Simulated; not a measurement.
# AlSiH₅ (singlet): PBE0, B3LYP, CAM-B3LYP over a scan of the distance Al1–H4 along a hydrogen transfer, cc-pVDZ

Aim: run AlSiH₅ (singlet) with these functionals over a scan of the distance Al1–H4 along a hydrogen transfer, and hold them against the top wave-function level at the same points.

Method: cc-pVDZ, all electrons in the functionals; program: unnamed code, Gaussian basis.

Plan: PBE0, B3LYP, CAM-B3LYP, at 1.475 Å; 1.586 Å; 1.701 Å; 1.816 Å; 1.931 Å; 2.046 Å; 2.161 Å; 2.276 Å; 2.391 Å.

6 further runs of the same task are left out: 5 that didn't finish, 1 set aside as unsound or not needed.

## Step 1: The system

The geometry derives from fragments relaxed apart (PBE0/def2-TZVP) and kept rigid, so it is no stationary point. A hydrogen atom is moved between rigid fragments.

7 atoms, charge 0, spin multiplicity 1.

Atoms are counted from 1 here; the program's logs count them from 0.

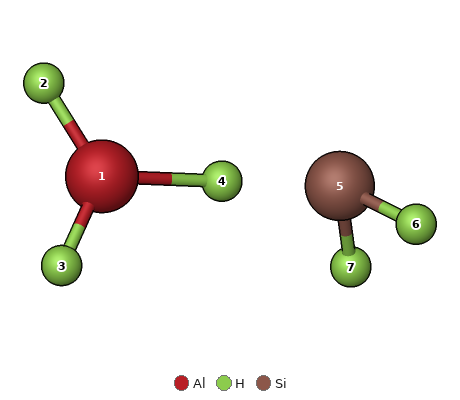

The geometry (aluminium red, hydrogen green, silicon brown); atoms are numbered from 1 in the order of the file.

No dispersion term is added. B3LYP takes the VWN-RPA correlation.

The geometry shown and the zero of energy belong to the point 1.931 Å. The yardstick, RCCSDT(Q), and other wave-function levels (R restricted, U unrestricted, valence and pair active spaces) come from earlier runs.

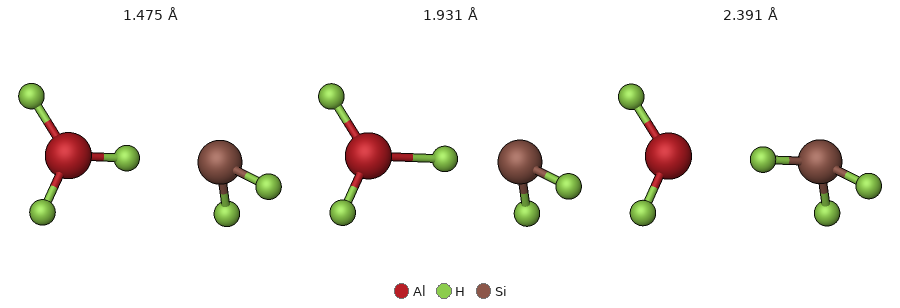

Three points of the scan; sticks are drawn by distance.

## Step 2: PBE0, 1.475 Å

Contents of in.yaml:

```yaml
crystal:
  periodic: [false, false, false]
  atoms:
    - {symbol: Al, position_ang: [-1.937233, 0.029322, 0.000000]}
    - {symbol: H, position_ang: [-2.730156, 1.402706, 0.000000]}
    - {symbol: H, position_ang: [-2.730157, -1.344062, 0.000000]}
    - {symbol: H, position_ang: [-0.462233, 0.029322, 0.000000]}
    - {symbol: Si, position_ang: [1.893767, 0.029322, 0.000000]}
    - {symbol: H, position_ang: [2.505948, -0.844962, 1.090012]}
    - {symbol: H, position_ang: [2.505948, -0.844962, -1.090012]}
basis:
  gaussian: {orbitals: cc-pVDZ}
magnetization: {spin_polarized: true, initial_magnetization: 0}
hamiltonian: {xc: {name: PBE0}}
output: {forces: true, orbitals: {seedname: orbitals}}
```

The run is started by

```console
$ dft run in.yaml --threads 1 --pin off --events-out ev --progress --plain --max-ram 2393MiB
```

The log of the run (excerpt; [...] marks lines left out):

```text
Functional definition: PBE0
  name "PBE0"
  cite "Adamo & Barone, J. Chem. Phys. 110, 6158 (1999) doi:10.1063/1.478522"
  cite "Perdew, Burke & Ernzerhof, Phys. Rev. Lett. 77, 3865 (1996) doi:10.1103/PhysRevLett.77.3865"
  parent pbe
[...]
579 factors; integrals over basis functions are off by at most 1.1e-3 eV
[...]
mean field -14545.60446624 eV, -534.5411047695 hartree, gradient 1.1e-5 eV, S^2 0.000000; 1 other end points of the search recorded, 0 dependent functions left out
[...]
reference -14545.60450104 eV, -534.5411060483 hartree; 16, 16 occupied and 45, 45 virtual orbitals, 579 factors
Total energy: -14545.60450104 eV, -534.5411060483 hartree
Atom 0 at    -1.937233     0.029322     0.000000 Å, force    -2.249024    -0.079710    -0.000000 eV/Å
Atom 1 at    -2.730156     1.402706     0.000000 Å, force    -0.000529     0.122699    -0.000000 eV/Å
Atom 2 at    -2.730157    -1.344062     0.000000 Å, force    -0.063015    -0.127264     0.000000 eV/Å
Atom 3 at    -0.462233     0.029322     0.000000 Å, force     2.259440    -0.202780    -0.000000 eV/Å
Atom 4 at     1.893767     0.029322     0.000000 Å, force     0.374170     1.002094    -0.000000 eV/Å
Atom 5 at     2.505948    -0.844962     1.090012 Å, force    -0.160520    -0.357519     0.224998 eV/Å
Atom 6 at     2.505948    -0.844962    -1.090012 Å, force    -0.160520    -0.357519    -0.224998 eV/Å
Dipole moment:    -0.229876    -0.041398     0.000000 e Å
```

Run time: 1.6 s. Hardware: 1 thread of AMD EPYC 9R45, shared host.

From the report: ⟨S²⟩ of the determinant 0.000 (pure singlet: 0.00).

## Step 3: PBE0, 1.586 Å

Contents of in.yaml:

```yaml
crystal:
  periodic: [false, false, false]
  atoms:
    - {symbol: Al, position_ang: [-1.939092, 0.029322, 0.000000]}
    - {symbol: H, position_ang: [-2.732015, 1.402706, 0.000000]}
    - {symbol: H, position_ang: [-2.732016, -1.344062, 0.000000]}
    - {symbol: H, position_ang: [-0.353244, 0.029322, 0.000000]}
    - {symbol: Si, position_ang: [1.891908, 0.029322, 0.000000]}
    - {symbol: H, position_ang: [2.504089, -0.844962, 1.090012]}
    - {symbol: H, position_ang: [2.504089, -0.844962, -1.090012]}
basis:
  gaussian: {orbitals: cc-pVDZ}
magnetization: {spin_polarized: true, initial_magnetization: 0}
hamiltonian: {xc: {name: PBE0}}
output: {orbitals: {seedname: orbitals}}
```

Launched as before.

The log of the run (excerpt; [...] marks lines left out):

```text
Functional definition: PBE0
  name "PBE0"
  cite "Adamo & Barone, J. Chem. Phys. 110, 6158 (1999) doi:10.1063/1.478522"
  cite "Perdew, Burke & Ernzerhof, Phys. Rev. Lett. 77, 3865 (1996) doi:10.1103/PhysRevLett.77.3865"
  parent pbe
[...]
579 factors; integrals over basis functions are off by at most 1.3e-3 eV
[...]
mean field -14545.75649133 eV, -534.5466915884 hartree, gradient 1.6e-5 eV, S^2 0.000000; 1 other end points of the search recorded, 0 dependent functions left out
reference -14545.75652612 eV, -534.5466928671 hartree; 16, 16 occupied and 45, 45 virtual orbitals, 579 factors
Total energy: -14545.75652612 eV, -534.5466928671 hartree
```

Run time: 1.4 s. Hardware: 1 thread of AMD EPYC 9R45, shared host.

From the report: ⟨S²⟩ of the determinant 0.000 (pure singlet: 0.00).

The fields below are evaluated on a grid from the run's orbitals.

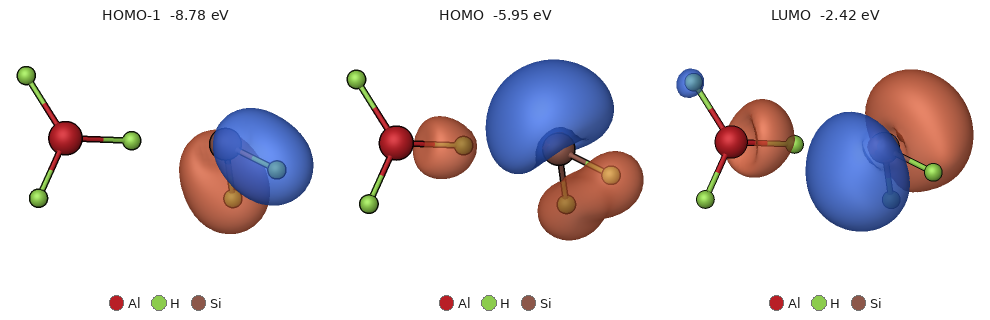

Frontier orbitals at PBE0/cc-pVDZ (alpha spin); each surface holds 70 % of the orbital's density, blue and red mark the sign.

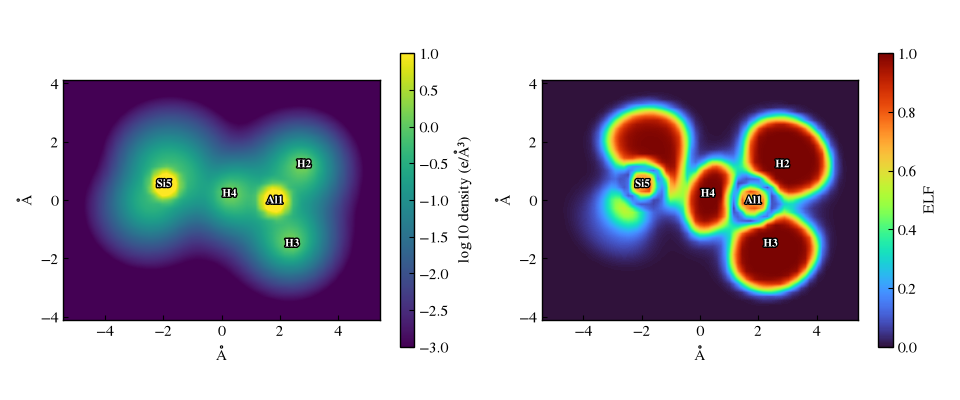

Density (left) and ELF (right) in a plane through or near 5 of the atoms.

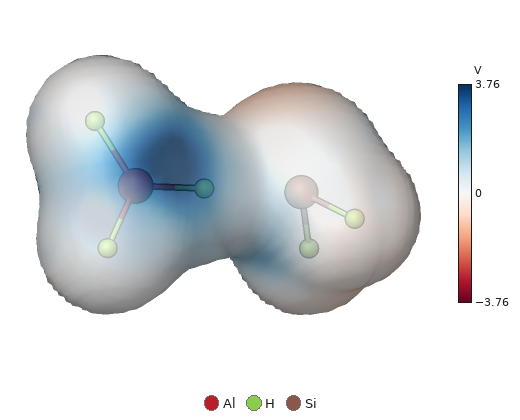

The potential that a unit positive charge feels on the 0.002 e/bohr³ surface, from -0.97 V near Si5 to 3.76 V near Al1.

## Step 4: PBE0, 1.701 Å

Contents of in.yaml:

```yaml
crystal:
  periodic: [false, false, false]
  atoms:
    - {symbol: Al, position_ang: [-1.941023, 0.029322, 0.000000]}
    - {symbol: H, position_ang: [-2.733946, 1.402706, 0.000000]}
    - {symbol: H, position_ang: [-2.733947, -1.344062, 0.000000]}
    - {symbol: H, position_ang: [-0.240023, 0.029322, 0.000000]}
    - {symbol: Si, position_ang: [1.889977, 0.029322, 0.000000]}
    - {symbol: H, position_ang: [2.502158, -0.844962, 1.090012]}
    - {symbol: H, position_ang: [2.502158, -0.844962, -1.090012]}
basis:
  gaussian: {orbitals: cc-pVDZ}
magnetization: {spin_polarized: true, initial_magnetization: 0}
hamiltonian: {xc: {name: PBE0}}
output: {forces: true, orbitals: {seedname: orbitals}}
```

The command is unchanged.

The log of the run (excerpt; [...] marks lines left out):

```text
Functional definition: PBE0
  name "PBE0"
  cite "Adamo & Barone, J. Chem. Phys. 110, 6158 (1999) doi:10.1063/1.478522"
  cite "Perdew, Burke & Ernzerhof, Phys. Rev. Lett. 77, 3865 (1996) doi:10.1103/PhysRevLett.77.3865"
  parent pbe
[...]
579 factors; integrals over basis functions are off by at most 1.5e-3 eV
[...]
Atom 3 at    -0.240023     0.029322     0.000000 Å, force    -0.360747    -0.217762     0.000000 eV/Å
Atom 4 at     1.889977     0.029322     0.000000 Å, force     0.423582     1.136828     0.000000 eV/Å
Atom 5 at     2.502158    -0.844962     1.090012 Å, force    -0.278196    -0.377516     0.249226 eV/Å
Atom 6 at     2.502158    -0.844962    -1.090012 Å, force    -0.278196    -0.377516    -0.249226 eV/Å
Dipole moment:    -0.412554    -0.034035     0.000000 e Å
```

Run time: 1.7 s. Hardware: 1 thread of AMD EPYC 9R45, shared host.

From the report: ⟨S²⟩ of the determinant 0.000 (pure singlet: 0.00).

## Step 5: PBE0, 1.816 Å

Contents of in.yaml:

```yaml
crystal:
  periodic: [false, false, false]
  atoms:
    - {symbol: Al, position_ang: [-1.942951, 0.029322, 0.000000]}
    - {symbol: H, position_ang: [-2.735874, 1.402706, 0.000000]}
    - {symbol: H, position_ang: [-2.735875, -1.344062, 0.000000]}
    - {symbol: H, position_ang: [-0.126951, 0.029322, 0.000000]}
    - {symbol: Si, position_ang: [1.888049, 0.029322, 0.000000]}
    - {symbol: H, position_ang: [2.500229, -0.844962, 1.090012]}
    - {symbol: H, position_ang: [2.500229, -0.844962, -1.090012]}
basis:
  gaussian: {orbitals: cc-pVDZ}
magnetization: {spin_polarized: true, initial_magnetization: 0}
hamiltonian: {xc: {name: PBE0}}
output: {orbitals: {seedname: orbitals}}
```

The command is unchanged.

The log of the run (excerpt; [...] marks lines left out):

```text
Functional definition: PBE0
  name "PBE0"
  cite "Adamo & Barone, J. Chem. Phys. 110, 6158 (1999) doi:10.1063/1.478522"
  cite "Perdew, Burke & Ernzerhof, Phys. Rev. Lett. 77, 3865 (1996) doi:10.1103/PhysRevLett.77.3865"
  parent pbe
[...]
579 factors; integrals over basis functions are off by at most 1.6e-3 eV
[...]
mean field -14545.69309194 eV, -534.5443617038 hartree, gradient 1.0e-5 eV, S^2 0.000000; 1 other end points of the search recorded, 0 dependent functions left out
reference -14545.69312659 eV, -534.5443629773 hartree; 16, 16 occupied and 45, 45 virtual orbitals, 579 factors
Total energy: -14545.69312659 eV, -534.5443629773 hartree
```

Run time: 1.5 s. Hardware: 1 thread of AMD EPYC 9R45, shared host.

From the report: ⟨S²⟩ of the determinant 0.000 (pure singlet: 0.00).

The fields below are evaluated on a grid from the run's orbitals.

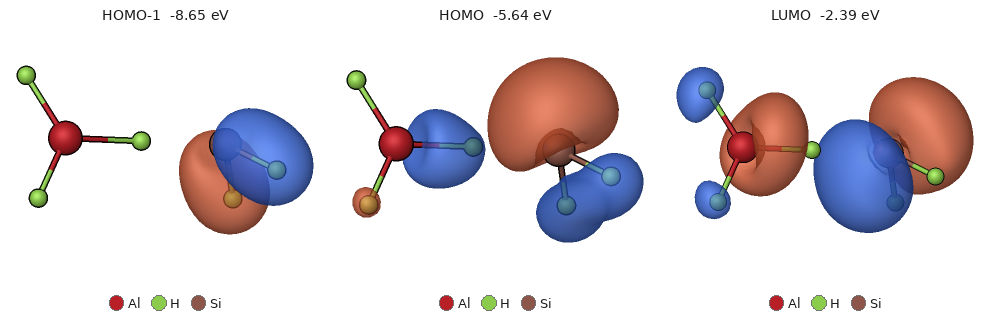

PBE0/cc-pVDZ orbitals (alpha spin) near the gap, drawn at the value that encloses 70 % of each; the two colours are the two signs.

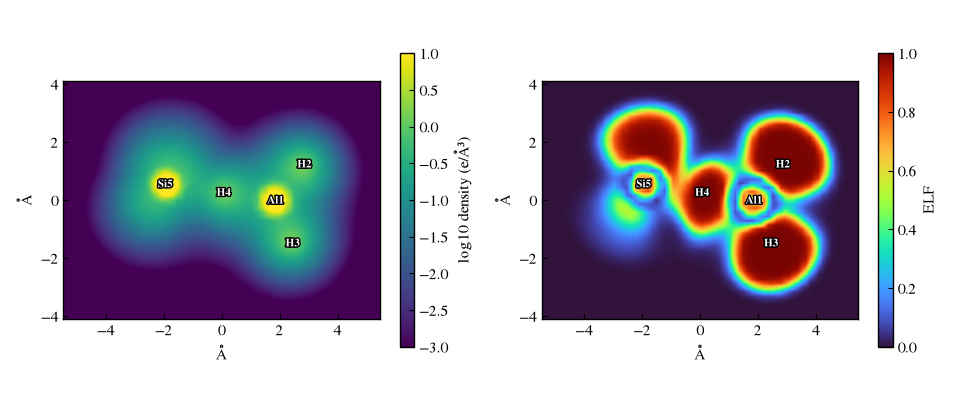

Density (left) and ELF (right) in a plane through or near 5 of the atoms.

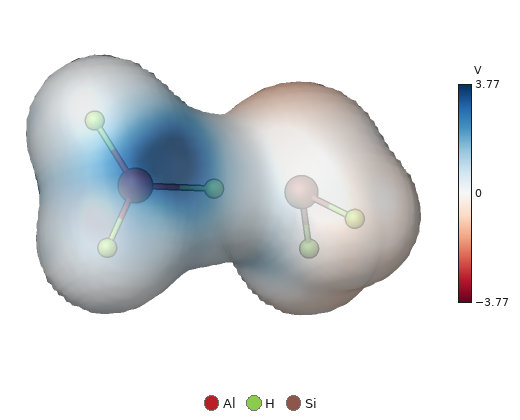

The potential that a unit positive charge feels on the 0.002 e/bohr³ surface, from -1.03 V near Si5 to 3.77 V near Al1.

## Step 6: PBE0, 1.931 Å

Contents of in.yaml:

```yaml
crystal:
  periodic: [false, false, false]
  atoms:
    - {symbol: Al, position_ang: [-1.944879, 0.029322, 0.000000]}
    - {symbol: H, position_ang: [-2.737803, 1.402706, 0.000000]}
    - {symbol: H, position_ang: [-2.737803, -1.344062, 0.000000]}
    - {symbol: H, position_ang: [-0.013879, 0.029322, 0.000000]}
    - {symbol: Si, position_ang: [1.886121, 0.029322, 0.000000]}
    - {symbol: H, position_ang: [2.498301, -0.844962, 1.090012]}
    - {symbol: H, position_ang: [2.498301, -0.844962, -1.090012]}
basis:
  gaussian: {orbitals: cc-pVDZ}
magnetization: {spin_polarized: true, initial_magnetization: 0}
hamiltonian: {xc: {name: PBE0}}
output: {forces: true, orbitals: {seedname: orbitals}}
```

The command is unchanged.

The log of the run (excerpt; [...] marks lines left out):

```text
Functional definition: PBE0
  name "PBE0"
  cite "Adamo & Barone, J. Chem. Phys. 110, 6158 (1999) doi:10.1063/1.478522"
  cite "Perdew, Burke & Ernzerhof, Phys. Rev. Lett. 77, 3865 (1996) doi:10.1103/PhysRevLett.77.3865"
  parent pbe
[...]
580 factors; integrals over basis functions are off by at most 1.6e-3 eV
[...]
Atom 3 at    -0.013879     0.029322     0.000000 Å, force    -0.984406    -0.150063    -0.000000 eV/Å
Atom 4 at     1.886121     0.029322     0.000000 Å, force     0.442691     1.052380    -0.000000 eV/Å
Atom 5 at     2.498301    -0.844962     1.090012 Å, force    -0.395304    -0.318091     0.271568 eV/Å
Atom 6 at     2.498301    -0.844962    -1.090012 Å, force    -0.395304    -0.318091    -0.271568 eV/Å
Dipole moment:    -0.562718    -0.009504     0.000000 e Å
```

Run time: 1.8 s. Hardware: 1 thread of AMD EPYC 9R45, shared host.

From the report: ⟨S²⟩ of the determinant 0.000 (pure singlet: 0.00).

## Step 7: PBE0, 2.046 Å

Contents of in.yaml:

```yaml
crystal:
  periodic: [false, false, false]
  atoms:
    - {symbol: Al, position_ang: [-1.946808, 0.029322, 0.000000]}
    - {symbol: H, position_ang: [-2.739731, 1.402706, 0.000000]}
    - {symbol: H, position_ang: [-2.739732, -1.344062, 0.000000]}
    - {symbol: H, position_ang: [0.099192, 0.029322, 0.000000]}
    - {symbol: Si, position_ang: [1.884192, 0.029322, 0.000000]}
    - {symbol: H, position_ang: [2.496372, -0.844962, 1.090012]}
    - {symbol: H, position_ang: [2.496372, -0.844962, -1.090012]}
basis:
  gaussian: {orbitals: cc-pVDZ}
magnetization: {spin_polarized: true, initial_magnetization: 0}
hamiltonian: {xc: {name: PBE0}}
output: {orbitals: {seedname: orbitals}}
```

Launched as before.

The log of the run (excerpt; [...] marks lines left out):

```text
Functional definition: PBE0
  name "PBE0"
  cite "Adamo & Barone, J. Chem. Phys. 110, 6158 (1999) doi:10.1063/1.478522"
  cite "Perdew, Burke & Ernzerhof, Phys. Rev. Lett. 77, 3865 (1996) doi:10.1103/PhysRevLett.77.3865"
  parent pbe
[...]
579 factors; integrals over basis functions are off by at most 1.5e-3 eV
[...]
mean field -14545.47699622 eV, -534.5364203325 hartree, gradient 1.0e-5 eV, S^2 0.148924; 4 other end points of the search recorded, 0 dependent functions left out
reference -14545.47703084 eV, -534.5364216049 hartree; 16, 16 occupied and 45, 45 virtual orbitals, 579 factors
Total energy: -14545.47703084 eV, -534.5364216049 hartree
```

Run time: 2.2 s. Hardware: 1 thread of AMD EPYC 9R45, shared host.

From the report: ⟨S²⟩ of the determinant 0.149 (pure singlet: 0.00).

From 1.931 Å: +10.6 kJ/mol.

## Step 8: PBE0, 2.161 Å

Contents of in.yaml:

```yaml
crystal:
  periodic: [false, false, false]
  atoms:
    - {symbol: Al, position_ang: [-1.948736, 0.029322, 0.000000]}
    - {symbol: H, position_ang: [-2.741660, 1.402706, 0.000000]}
    - {symbol: H, position_ang: [-2.741660, -1.344062, 0.000000]}
    - {symbol: H, position_ang: [0.212264, 0.029322, 0.000000]}
    - {symbol: Si, position_ang: [1.882264, 0.029322, 0.000000]}
    - {symbol: H, position_ang: [2.494444, -0.844962, 1.090012]}
    - {symbol: H, position_ang: [2.494444, -0.844962, -1.090012]}
basis:
  gaussian: {orbitals: cc-pVDZ}
magnetization: {spin_polarized: true, initial_magnetization: 0}
hamiltonian: {xc: {name: PBE0}}
output: {orbitals: {seedname: orbitals}}
```

Launched as before.

The log of the run (excerpt; [...] marks lines left out):

```text
Functional definition: PBE0
  name "PBE0"
  cite "Adamo & Barone, J. Chem. Phys. 110, 6158 (1999) doi:10.1063/1.478522"
  cite "Perdew, Burke & Ernzerhof, Phys. Rev. Lett. 77, 3865 (1996) doi:10.1103/PhysRevLett.77.3865"
  parent pbe
[...]
578 factors; integrals over basis functions are off by at most 1.3e-3 eV
[...]
mean field -14545.39971575 eV, -534.5335803279 hartree, gradient 2.0e-5 eV, S^2 0.402329; 5 other end points of the search recorded, 0 dependent functions left out
reference -14545.39975073 eV, -534.5335816133 hartree; 16, 16 occupied and 45, 45 virtual orbitals, 578 factors
Total energy: -14545.39975073 eV, -534.5335816133 hartree
```

Run time: 2.6 s. Hardware: 1 thread of AMD EPYC 9R45, shared host.

From the report: ⟨S²⟩ of the determinant 0.402 (pure singlet: 0.00).

From 1.931 Å: +18.0 kJ/mol.

## Step 9: PBE0, 2.276 Å

Contents of in.yaml:

```yaml
crystal:
  periodic: [false, false, false]
  atoms:
    - {symbol: Al, position_ang: [-1.950665, 0.029322, 0.000000]}
    - {symbol: H, position_ang: [-2.743588, 1.402706, 0.000000]}
    - {symbol: H, position_ang: [-2.743589, -1.344062, 0.000000]}
    - {symbol: H, position_ang: [0.325335, 0.029322, 0.000000]}
    - {symbol: Si, position_ang: [1.880335, 0.029322, 0.000000]}
    - {symbol: H, position_ang: [2.492516, -0.844962, 1.090012]}
    - {symbol: H, position_ang: [2.492515, -0.844962, -1.090012]}
basis:
  gaussian: {orbitals: cc-pVDZ}
magnetization: {spin_polarized: true, initial_magnetization: 0}
hamiltonian: {xc: {name: PBE0}}
output: {orbitals: {seedname: orbitals}}
```

Launched as before.

The log of the run (excerpt; [...] marks lines left out):

```text
Functional definition: PBE0
  name "PBE0"
  cite "Adamo & Barone, J. Chem. Phys. 110, 6158 (1999) doi:10.1063/1.478522"
  cite "Perdew, Burke & Ernzerhof, Phys. Rev. Lett. 77, 3865 (1996) doi:10.1103/PhysRevLett.77.3865"
  parent pbe
[...]
578 factors; integrals over basis functions are off by at most 1.2e-3 eV
[...]
mean field -14545.32667172 eV, -534.5308960092 hartree, gradient 2.5e-5 eV, S^2 0.601311; 5 other end points of the search recorded, 0 dependent functions left out
reference -14545.32670699 eV, -534.5308973054 hartree; 16, 16 occupied and 45, 45 virtual orbitals, 578 factors
Total energy: -14545.32670699 eV, -534.5308973054 hartree
```

It took 3.1 s on 1 thread of AMD EPYC 9R45, shared host.

From the report: ⟨S²⟩ of the determinant 0.601 (pure singlet: 0.00). The determinant is far from a pure spin state, so its energy mixes those of several spin states (harmless only where they are near-degenerate, as at dissociation).

From 1.931 Å: +25.1 kJ/mol.

Orbitals, density, ELF and potential are computed afterwards from the orbital file.

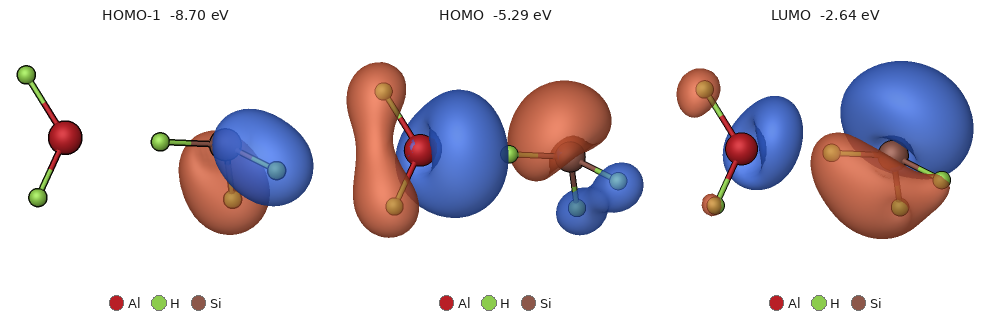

PBE0/cc-pVDZ orbitals (alpha spin) near the gap, drawn at the value that encloses 70 % of each; the two colours are the two signs.

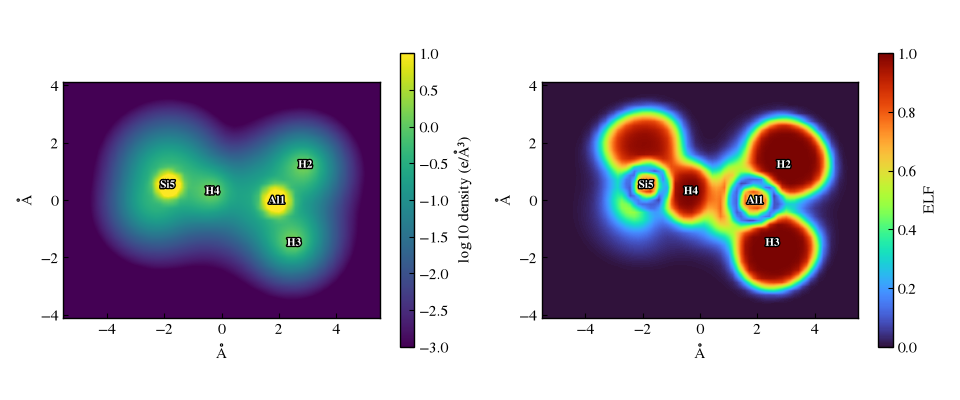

Density (left) and ELF (right) in a plane through or near 5 of the atoms.

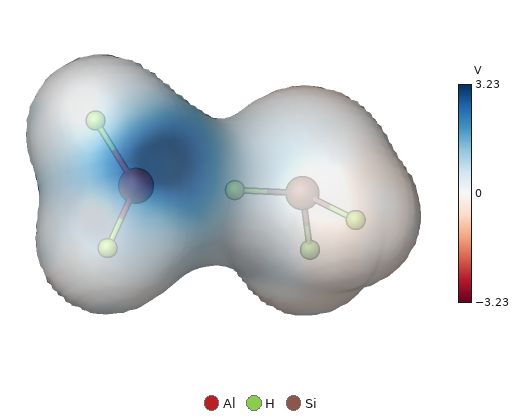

The potential that a unit positive charge feels on the 0.002 e/bohr³ surface, from -0.44 V near Si5 to 3.23 V near Al1.

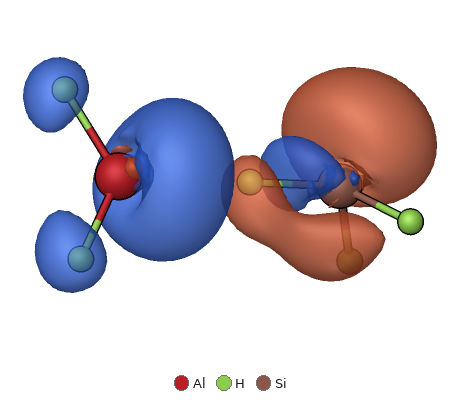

Spin density at ±0.02 e/Å³ (alpha excess blue, beta excess red).

(Part 1 of 3 ends here.)
